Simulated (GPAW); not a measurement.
**How BaZrO3 absorbs and reflects light**

Aim: the dielectric function of BaZrO3, and the optical constants that follow from it.

Calculated with GPAW 26.7.0; DFT, PBE, plane-wave PAW (GPAW data sets), scalar-relativistic, RPA, optical limit.

## 1. Starting point

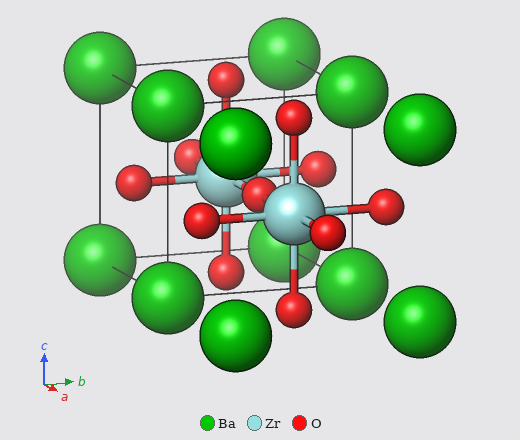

The starting structure, seen slightly off an axis (barium green, zirconium light teal, oxygen red). 2×1×1 cells are drawn. Some periodic images of atoms are drawn too.

Coordinates:

```cif
data_structure
_symmetry_space_group_name_H-M 'Pm-3m'
_symmetry_Int_Tables_number 221
_cell_length_a 4.1913
_cell_length_b 4.1913
_cell_length_c 4.1913
_cell_angle_alpha 90.000
_cell_angle_beta 90.000
_cell_angle_gamma 90.000
_cell_volume 73.63
loop_
_atom_site_label
_atom_site_type_symbol
_atom_site_symmetry_multiplicity
_atom_site_Wyckoff_symbol
_atom_site_fract_x
_atom_site_fract_y
_atom_site_fract_z
_atom_site_occupancy
Ba1 Ba 1 a 0.00000 0.00000 0.00000 1
Zr1 Zr 1 b 0.50000 0.50000 0.50000 1
O1 O 3 c 0.50000 0.50000 0.00000 1
```

## 2. Ground state

The self-consistent density comes first; it also tells whether there is a gap, which decides the occupations and the need for a Drude term.

This step: DFT, PBE, plane-wave PAW (GPAW data sets), scalar-relativistic, ground state (GPAW 26.7.0).

Input file gs.py:

```python
from ase import Atoms
from ase.dft.bandgap import bandgap
from gpaw import GPAW, PW, FermiDirac

atoms = Atoms(['Ba', 'Zr', 'O', 'O', 'O'],
              cell=[[4.191340000000, 0.000000000000, 0.000000000000],
                    [0.000000000000, 4.191340000000, 0.000000000000],
                    [0.000000000000, 0.000000000000, 4.191340000000]],
              scaled_positions=[[0.000000000000, 0.000000000000, 0.000000000000],
                                [0.500000000000, 0.500000000000, 0.500000000000],
                                [0.500000000000, 0.500000000000, 0.000000000000],
                                [0.500000000000, 0.000000000000, 0.500000000000],
                                [0.000000000000, 0.500000000000, 0.500000000000]],
              pbc=[True, True, True])
atoms.calc = GPAW(mode=PW(500), xc='PBE', kpts={'size': (5, 5, 5), 'gamma': True},
                  occupations=FermiDirac(0.05), maxiter=150, txt='gs.txt')
print('energy (eV)', atoms.get_potential_energy())
print('Fermi level (eV)', atoms.calc.get_fermi_level())
print('valence electrons', atoms.calc.get_number_of_electrons())
print('gap (eV)', bandgap(atoms.calc, output=None)[0])
print('direct gap (eV)', bandgap(atoms.calc, direct=True, output=None)[0])
atoms.calc.write('gs.gpw')
```

Command:

```console
$ OMP_NUM_THREADS=1 python gs.py
```

Numbers of over 12 decimals in the logs are rounded to 6 here.

The program printed:

```text
__  _  _
 | _ |_)|_||  |
 |__||  | ||/\| - 26.7.0

Versions:
  Python: 3.12.14
  ASE:    3.29.0
  Numpy:  2.5.5
  Scipy:  1.18.1
  Libxc:  7.0.0

Input parameters:
  mode=PW(ecut=500.0),
  kpts=MonkhorstPack(size=(5, 5, 5), gamma=True),
  maxiter=150,
  occupations=Occupations(name='fermi-dirac', width=0.05, fixmagmom=False),
  xc=XC(name='PBE')

Diagonalizing LCAO Hamiltonian
Converting LCAO to pw mode
    .---------.
   /|         |
  / |         |
 *  |         |
 | O|  Zr     |
 |  .---------.
 | /  OO     /
 |/         /
 Ba--------*

Atoms  # Å, Bohr magnetons
|   | symbol |        x |        y |        z |    initial magnetic moments |
| 0 |     Ba | 0.000000 | 0.000000 | 0.000000 | ( 0.0000,  0.0000,  0.0000) |
| 1 |     Zr | 2.095670 | 2.095670 | 2.095670 | ( 0.0000,  0.0000,  0.0000) |
| 2 |      O | 2.095670 | 2.095670 | 0.000000 | ( 0.0000,  0.0000,  0.0000) |
| 3 |      O | 2.095670 | 0.000000 | 2.095670 | ( 0.0000,  0.0000,  0.0000) |
| 4 |      O | 0.000000 | 2.095670 | 2.095670 | ( 0.0000,  0.0000,  0.0000) |

Unit cell  # Å
| periodic |        x |        y |        z |  lengths |    angles |
|      yes | 4.191340 | 0.000000 | 0.000000 | 4.191340 | 90.000000 |
|      yes | 0.000000 | 4.191340 | 0.000000 | 4.191340 | 90.000000 |
|      yes | 0.000000 | 0.000000 | 4.191340 | 4.191340 | 90.000000 |

Number of symmetries: 48
Symmetry operations  # r_c * U_cc + t_c -> r_c
|    | kind |            matrix            |
|  0 |  E   |  1, 0, 0,  0, 1, 0,  0, 0, 1 |
|  1 |  σ   |  1, 0, 0,  0, 1, 0,  0, 0,-1 |
|  2 |  σ   |  1, 0, 0,  0, 0, 1,  0, 1, 0 |
|  3 |  C4  |  1, 0, 0,  0, 0, 1,  0,-1, 0 |
|  4 |  C4  |  1, 0, 0,  0, 0,-1,  0, 1, 0 |
|  5 |  σ   |  1, 0, 0,  0, 0,-1,  0,-1, 0 |
|  6 |  σ   |  1, 0, 0,  0,-1, 0,  0, 0, 1 |
|  7 |  C2  |  1, 0, 0,  0,-1, 0,  0, 0,-1 |
|  8 |  σ   |  0, 1, 0,  1, 0, 0,  0, 0, 1 |
|  9 |  C2  |  0, 1, 0,  1, 0, 0,  0, 0,-1 |
| 10 |  C3  |  0, 1, 0,  0, 0, 1,  1, 0, 0 |
| 11 |  S6  |  0, 1, 0,  0, 0, 1, -1, 0, 0 |
| 12 |  S6  |  0, 1, 0,  0, 0,-1,  1, 0, 0 |
| 13 |  C3  |  0, 1, 0,  0, 0,-1, -1, 0, 0 |
| 14 |  C4  |  0, 1, 0, -1, 0, 0,  0, 0, 1 |
| 15 |  S4  |  0, 1, 0, -1, 0, 0,  0, 0,-1 |
| 16 |  C3  |  0, 0, 1,  1, 0, 0,  0, 1, 0 |
| 17 |  S6  |  0, 0, 1,  1, 0, 0,  0,-1, 0 |
| 18 |  σ   |  0, 0, 1,  0, 1, 0,  1, 0, 0 |
| 19 |  C4  |  0, 0, 1,  0, 1, 0, -1, 0, 0 |
| 20 |  C2  |  0, 0, 1,  0,-1, 0,  1, 0, 0 |
| 21 |  S4  |  0, 0, 1,  0,-1, 0, -1, 0, 0 |
| 22 |  S6  |  0, 0, 1, -1, 0, 0,  0, 1, 0 |
| 23 |  C3  |  0, 0, 1, -1, 0, 0,  0,-1, 0 |
| 24 |  S6  |  0, 0,-1,  1, 0, 0,  0, 1, 0 |
| 25 |  C3  |  0, 0,-1,  1, 0, 0,  0,-1, 0 |
| 26 |  C4  |  0, 0,-1,  0, 1, 0,  1, 0, 0 |
| 27 |  σ   |  0, 0,-1,  0, 1, 0, -1, 0, 0 |
| 28 |  S4  |  0, 0,-1,  0,-1, 0,  1, 0, 0 |
| 29 |  C2  |  0, 0,-1,  0,-1, 0, -1, 0, 0 |
| 30 |  C3  |  0, 0,-1, -1, 0, 0,  0, 1, 0 |
| 31 |  S6  |  0, 0,-1, -1, 0, 0,  0,-1, 0 |
| 32 |  C4  |  0,-1, 0,  1, 0, 0,  0, 0, 1 |
| 33 |  S4  |  0,-1, 0,  1, 0, 0,  0, 0,-1 |
| 34 |  S6  |  0,-1, 0,  0, 0, 1,  1, 0, 0 |
| 35 |  C3  |  0,-1, 0,  0, 0, 1, -1, 0, 0 |
| 36 |  C3  |  0,-1, 0,  0, 0,-1,  1, 0, 0 |
| 37 |  S6  |  0,-1, 0,  0, 0,-1, -1, 0, 0 |
| 38 |  σ   |  0,-1, 0, -1, 0, 0,  0, 0, 1 |
| 39 |  C2  |  0,-1, 0, -1, 0, 0,  0, 0,-1 |
| 40 |  σ   | -1, 0, 0,  0, 1, 0,  0, 0, 1 |
| 41 |  C2  | -1, 0, 0,  0, 1, 0,  0, 0,-1 |
| 42 |  C2  | -1, 0, 0,  0, 0, 1,  0, 1, 0 |
| 43 |  S4  | -1, 0, 0,  0, 0, 1,  0,-1, 0 |
| 44 |  S4  | -1, 0, 0,  0, 0,-1,  0, 1, 0 |
| 45 |  C2  | -1, 0, 0,  0, 0,-1,  0,-1, 0 |
| 46 |  C2  | -1, 0, 0,  0,-1, 0,  0, 0, 1 |
| 47 |  i   | -1, 0, 0,  0,-1, 0,  0, 0,-1 |

BZ-sampling:
  Number of BZ points: 125
  Number of IBZ points: 10

  Monkhorst-Pack size: [5, 5, 5]
  Monkhorst-Pack shift: [0, 0, 0]

K-points  # in reciprocal-cell coordinates
|   |                                coordinates |     weight |
| 0 | (  0.00000000,   0.00000000,   0.00000000) | 0.00800000 |
| 1 | (  0.20000000,   0.00000000,   0.00000000) | 0.04800000 |
| 2 | (  0.20000000,   0.20000000,   0.00000000) | 0.09600000 |
| 3 | (  0.20000000,   0.20000000,   0.20000000) | 0.06400000 |
| 4 | (  0.40000000,   0.00000000,   0.00000000) | 0.04800000 |
| 5 | (  0.40000000,   0.20000000,   0.00000000) | 0.19200000 |
| 6 | (  0.40000000,   0.20000000,   0.20000000) | 0.19200000 |
| 7 | (  0.40000000,   0.40000000,   0.00000000) | 0.09600000 |
| 8 | (  0.40000000,   0.40000000,   0.20000000) | 0.19200000 |
| 9 | (  0.40000000,   0.40000000,   0.40000000) | 0.06400000 |

Plane wave coefficients: 1887
Cutoff: 500.0 eV

Spin-components: 1 (collinear spins)
Bands:           28
Projectors:      27
Spin-degeneracy: 2
Datatype:        complex128

Parallelization:
  kpt:    1
  domain: 1
  band:   1

Density:
  Valence electrons: 40.0
  Components: 1
  Grid points: [24 24 24]
  Charge: 0.0  # |e|

Potential:
  Grid points: [24 24 24]

species:
  Ba:
    name:    Barium
    id:
    Z:       56.0
    valence: 10
    core:    46
    charge:  0.0  # [|e|]
    compensation charges:
      type: gauss
      rc: 0.37  # [Å]
      lmax: 2
    cutoffs:
      filter: 2.06  # [Å]
      core: 2.33  # [Å]
    projectors
    | kind |    occ | energy [eV] | rcut [Å] |
    |   5s |  2.000 |     -33.644 |    1.164 |
    |   6s |  2.000 |      -3.229 |    1.164 |
    |   5p |  6.000 |     -18.744 |    1.164 |
    |    p |        |       0.000 |    1.164 |
    |    d |        |       0.000 |    1.164 |
    |    d |        |      27.211 |    1.164 |

    Using partial waves for Ba as LCAO basis

  Zr:
    name:    Zirconium
    id:
    Z:       40.0
    valence: 12
    core:    28
    charge:  0.0  # [|e|]
    compensation charges:
      type: gauss
      rc: 0.40  # [Å]
      lmax: 2
    cutoffs:
      filter: 2.39  # [Å]
      core: 1.59  # [Å]
    projectors
    | kind |    occ | energy [eV] | rcut [Å] |
    |   4s |  2.000 |     -54.478 |    1.323 |
    |   5s |  2.000 |      -4.438 |    1.323 |
    |   4p |  6.000 |     -32.467 |    1.334 |
    |   5p |  0.000 |      -1.470 |    1.334 |
    |   4d |  2.000 |      -3.600 |    1.244 |
    |    d |        |      23.611 |    1.244 |

    Using partial waves for Zr as LCAO basis

  O:
    name:    Oxygen
    id:
    Z:       8.0
    valence: 6
    core:    2
    charge:  0.0  # [|e|]
    compensation charges:
      type: gauss
      rc: 0.21  # [Å]
      lmax: 2
    cutoffs:
      filter: 1.17  # [Å]
      core: 0.83  # [Å]
    projectors
    | kind |    occ | energy [eV] | rcut [Å] |
    |   2s |  2.000 |     -23.961 |    0.688 |
    |   2p |  4.000 |      -9.029 |    0.598 |
    |    s |        |       3.251 |    0.688 |
    |    p |        |      18.182 |    0.598 |
    |    d |        |       0.000 |    0.619 |

    Using partial waves for O as LCAO basis

Reference energy: -325293.970650  # eV

eigensolver:
  PPCG
  Converge bands: occupied
  niter=2

density mixing:
  MSR1-Mixer
  Pratt-step length: 0.05
  Maximum mixing coefficient: 0.75
  Old densities: 10
  SVD Regularization: 0.005
  Good broyden scale: 1.0
  Trust region scale: 1.0
  Backstep threshold: 4.0
  History deletion threshold: 6.0
  Fourier metric: weight=20.0, sigma=0.015

occupation numbers:
  Fermi-Dirac:
    width: 0.0500  # eV

poisson solver:
  ecut: 4000.0  # eV

xc functional:
  name: PBE with 2 nearest neighbor stencil

convergence criteria:
- Maximum [total energy] change in last 3 cyles: 0.0005 eV / valence electron
- Maximum integral of absolute [dens]ity change: 0.0001 electrons / valence electron
- Maximum integral of absolute [eigenst]ate change: 4e-08 eV^2 / valence electron
maximum number of iterations: 150

SCF iterations
|iter     |      energy | eigst |  dens |
|iter:   1||  -44.427827 | +0.10 |       |
|iter:   2||  -43.138445 | -1.39 | -0.88 |
|iter:   3||  -40.081797 | -0.32 | -0.94 |
|iter:   4||  -40.069622 | -1.97 | -1.50 |
|iter:   5||  -40.078224c| -2.81 | -1.72 |
|iter:   6||  -40.079228c| -4.20 | -2.56 |
|iter:   7||  -40.079353c| -5.27 | -3.07 |
|iter:   8||  -40.079362c| -6.30 | -3.67 |
|iter:   9||  -40.079362c| -7.79c| -4.63c|

Converged in 9 steps
SCF loop duration: 10.499 s (1.167 s/step)
Energy contributions relative to reference atoms: (reference = -325293.970650)

Energy contributions:
  Kinetic:          36.648739
  Coulomb:         -37.796806
  Zero:              0.187636
  External:          0.000000
  Xc:              -39.118931
  Entropy:          -0.000000
  Spinorbit:         0.000000
  ----------------------------
  Free energy:     -40.079362
  Extrapolated:    -40.079362

dipole moment: (-37.144108, -37.144108, -37.144108)  # |e|*Ang

Fermi level: 8.201
Eigenvalues  # (at kpt = [0.000, 0.000, 0.000])
| band index |      eig [eV] | occ [0-2] |
|          0 |       -39.807 |     2.000 |
|        ... |               |           |
|         12 |         5.779 |     2.000 |
|         13 |         5.779 |     2.000 |
|         14 |         6.234 |     2.000 |
|         15 |         6.234 |     2.000 |
|         16 |         6.234 |     2.000 |
|         17 |         7.019 |     2.000 |
|         18 |         7.019 |     2.000 |
|         19 |         7.019 |     2.000 |
|         20 |        10.423 |     0.000 |
|         21 |        10.423 |     0.000 |
|         22 |        10.423 |     0.000 |
|         23 |        11.907 |     0.000 |
|         24 |        11.907 |     0.000 |
|         25 |        13.143 |     0.000 |
|         26 |        14.652 |     0.000 |
|         27 |        14.652 |     0.000 |

Gap: 3.306 eV
Transition (v -> c):
  (s=0, k=9, n=19, [0.40, 0.40, 0.40]) -> (s=0, k=0, n=20, [0.00, 0.00, 0.00])
Direct/indirect transitions are different
Direct gap: 3.404 eV
Transition at: (s=0, k=0, n=19, [0.00, 0.00, 0.00])

--- standard output ---
energy (eV) -40.079362
Fermi level (eV) 8.201034
valence electrons 40.0
gap (eV) 3.306221
direct gap (eV) 3.404488
```

Wall time 13 s (1 thread of Arm Neoverse V1, shared host); peak memory 0.16 GiB.

This step gave:

* energy: -40.08 eV
* Fermi energy: 8.201 eV
* gap on the k-mesh: 3.306 eV
* direct gap on the mesh: 3.404 eV
* electrons: 40

There is a gap, 3.31 eV on this mesh (points off the mesh can give less), so no carriers' term is needed.

## 3. Bands for the response

The response needs many more empty bands than the density does.

This step: DFT, PBE, plane-wave PAW (GPAW data sets), scalar-relativistic, bands at fixed density (GPAW 26.7.0).

Input file nscf.py:

```python
from ase.dft.bandgap import bandgap
from gpaw import GPAW, FermiDirac

calc = GPAW('gs.gpw').fixed_density(kpts={'size': (7, 7, 7), 'gamma': True}, nbands=61, convergence={'bands': 55},
                                    occupations=FermiDirac(0.001), txt='nscf.txt')
print('gap (eV)', bandgap(calc, output=None)[0])
print('direct gap (eV)', bandgap(calc, direct=True, output=None)[0])
print('top band over the Fermi level (eV)', min(calc.get_eigenvalues(kpt=k)[54] for k in range(len(calc.get_ibz_k_points()))) - calc.get_fermi_level())
calc.write('full.gpw', mode='all')
```

Command:

```console
$ OMP_NUM_THREADS=1 python nscf.py
```

The program printed:

```text
Diagonalizing LCAO Hamiltonian
Converting LCAO to pw mode
convergence criteria:
- Maximum integral of absolute [eigenst]ate change: 4e-08 eV^2 / valence electron
maximum number of iterations: 150

SCF iterations
|iter     |      energy | eigst |  dens |
|iter:   1||             | +3.31 |       |
|iter:   2||             | +2.16 |       |
|iter:   3||             | +1.05 |       |
|iter:   4||             | -0.12 |       |
|iter:   5||             | -0.95 |       |
|iter:   6||             | -1.94 |       |
|iter:   7||             | -2.72 |       |
|iter:   8||             | -3.63 |       |
|iter:   9||             | -4.32 |       |
|iter:  10||             | -5.17 |       |
|iter:  11||             | -5.85 |       |
|iter:  12||             | -6.64 |       |
|iter:  13||             | -7.17 |       |
|iter:  14||             | -7.57c|       |
SCF steps: 14
  __  _  _
 | _ |_)|_||  |
 |__||  | ||/\| - 26.7.0

Versions:
  Python: 3.12.14
  ASE:    3.29.0
  Numpy:  2.5.5
  Scipy:  1.18.1
  Libxc:  7.0.0

Input parameters:
  mode=PW(ecut=500.0),
  convergence={'bands': 55},
  gpts=array([24, 24, 24]),
  kpts=MonkhorstPack(size=(7, 7, 7), gamma=True),
  maxiter=150,
  nbands=61,
  occupations=Occupations(name='fermi-dirac', width=0.001, fixmagmom=False),
  parallel={},
  xc=XC(name='PBE')

--- standard output ---
gap (eV) 3.258704
direct gap (eV) 3.404488
top band over the Fermi level (eV) 27.698337
```

Run time: 61 s. Hardware: 1 thread; peak memory 0.21 GiB.

This step gave:

```
gap on the k-mesh : 3.259 eV
```

(Continued in part 2 of 2.)

[Machine, clock and banner lines and Python warnings are left out of the logs.]

[Logs are printed without paths, hosts, clocks, repeated set-up lines and the standing remarks that a program may print on its own settings, such as how far it seeks lower states.]

[Hosts, paths, dates, database ids (printed as entryN), source tags and the programs' standing remarks are cut or masked in the printed files.]
